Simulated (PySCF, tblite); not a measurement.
# TMS-CH2F: infrared bands and NMR shifts

Wanted: the infrared bands and NMR shifts of TMS-CH2F (`C[Si](C)(C)CF`), by calculation.

Computed with tblite 0.8.0 and PySCF 2.14.0, with density-fitted response routines of our own, on a single molecule in the gas phase. Atoms count from 0, in the outputs and in this text.

## 1. The starting structure

17 atoms, charge 0, multiplicity 1; geometry from: GFN2-xTB.

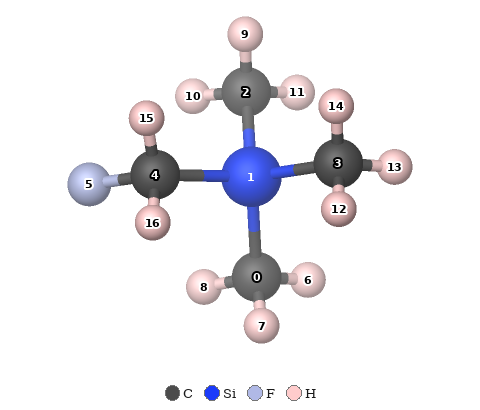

As it starts; carbon dark grey, silicon blue, fluorine light blue, hydrogen pink, atoms numbered; sticks join atoms by distance.

## 2. Vibrational analysis with GFN2-xTB

The job: settings as JSON, then the geometry in Å.

```
{"job": {"kind": "ir", "xc": "GFN2-xTB", "basis": "xTB"}, "charge": 0, "multiplicity": 1}
C     -0.973534     0.662784    -1.511708
Si     0.044087     0.003326    -0.042959
C      1.133427     1.377414     0.701600
C      1.086795    -1.509603    -0.551014
C     -1.188768    -0.589477     1.322394
F     -1.987085     0.461734     1.737784
H     -0.329485     1.070542    -2.285388
H     -1.576666    -0.119018    -1.965069
H     -1.646754     1.453512    -1.193085
H      1.744846     1.005244     1.519159
H      0.523270     2.187274     1.091201
H      1.803133     1.797550    -0.043230
H      0.463743    -2.326628    -0.902130
H      1.771126    -1.254166    -1.353541
H      1.680945    -1.884043     0.277048
H     -0.684776    -0.957650     2.219317
H     -1.871301    -1.366763     0.969709
```

**Question.** This job is followed by: GIAO PBE0/pcSseg-1 NMR shielding, non-relativistic, gas phase. Predict these results of the whole session: strongest single infrared mode (GFN2-xTB); zero-point energy (GFN2-xTB); 13C shifts against TMS (PBE0/pcSseg-1, means over atoms taken as alike); 1H shifts against TMS (PBE0/pcSseg-1, means over atoms taken as alike); 29Si shifts against TMS (PBE0/pcSseg-1); 19F shifts against CFCl3 (PBE0/pcSseg-1).

The runs gave:

```
                                                               quantity                    value
                              strongest single infrared mode (GFN2-xTB)     863 cm⁻¹, 246 km/mol
                                           zero-point energy (GFN2-xTB)            87.5 kcal/mol
13C shifts against TMS (PBE0/pcSseg-1, means over atoms taken as alike)           82.0, -3.5 ppm
 1H shifts against TMS (PBE0/pcSseg-1, means over atoms taken as alike)           4.69, 0.09 ppm
                                29Si shifts against TMS (PBE0/pcSseg-1)                 -2.0 ppm
                               19F shifts against CFCl3 (PBE0/pcSseg-1)               -309.1 ppm
                               measured, and computed on the same scale  F5 δ -277.0, -309.1 ppm
```

What this shows: All 45 modes are real, so the xTB geometry is a minimum. The strongest single mode, at 863 cm⁻¹, has its largest shares on Si1, H14 and H12 (the list is cut at 3 atoms). Unscaled tight-binding wavenumbers are off by several per cent, some by more. Its intensities can rank the bands wrongly. The most deshielded carbon is C4 (sp3 CH2 bonded to F and Si), at 82.0 ppm: pulled downfield by the heteroatom. H15, H16 (mean) (hydrogen on an sp3 CH2 bonded to F and Si) lies farthest downfield among hydrogen, at 4.69 ppm; its carbon carries F, which withdraws density. At PBE0/pcSseg-1: The largest span, 117 ppm, is at C4, where the paramagnetic term is -145 ppm. The one measured 19F shift is missed by -32.1 ppm (computed less measured, unscaled). Vibration, temperature and solvent are missing from the calculation, and it holds one conformer, so part of the miss against the measured shifts is not the functional's.

**Sources of the measured values.**

From G. Saielli, R. Bini, A. Bagno, Computational 19F NMR. 2. Organic compounds, RSC Adv. 2014, ESI (exp. from Berger-Braun-Kalinowski 1994 and Everett 1995): 19F shift of F5 against CFCl3 (phase not stated) -277 ppm.

One of the runs behind this, the PBE0/pcSseg-1 NMR shielding run (17 atoms in its input), took 15 s of wall time on one thread (processor not recorded).
